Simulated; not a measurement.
# AlP: thermal expansion from first principles

AlP, cubic, space group F4̄3m (No. 216), a = 5.452 Å. Computed with PBE+D3(BJ) phonons from the program in the quasi-harmonic approximation.

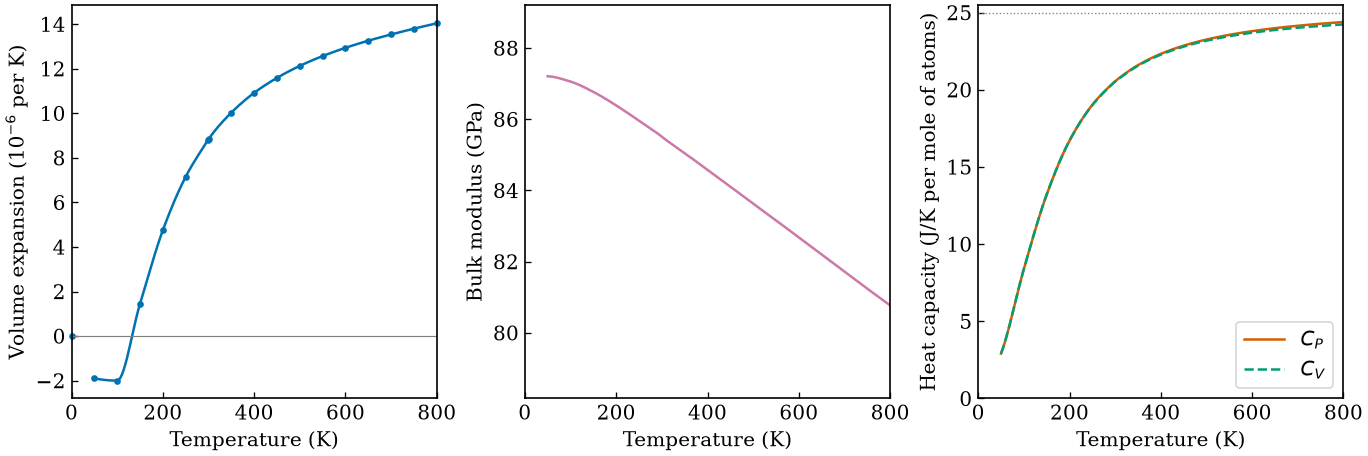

At 300 K the volume grows by 8.8 × 10⁻⁶ per kelvin, which is 2.9 × 10⁻⁶ for a length. Below about 130 K the coefficient is negative: there the crystal contracts as it warms. The bulk modulus falls from 87 GPa near 0 K to 81 GPa at 800 K. At 800 K the heat capacity at constant pressure exceeds that at constant volume by 0.2 J/K per mole of atoms. The quasi-harmonic approximation behind this lets the phonons depend on the volume and on nothing else, which fails near melting.

Measured cost: 2.6 min on 4 threads of Intel Xeon Platinum 8488C (Sapphire Rapids), shared host (DFPT phonons and thermal expansion, PBE+D3(BJ), AlP, 2 atoms, k-mesh 8×8×8, cutoff 487.2 eV, q-mesh 4×4×4).
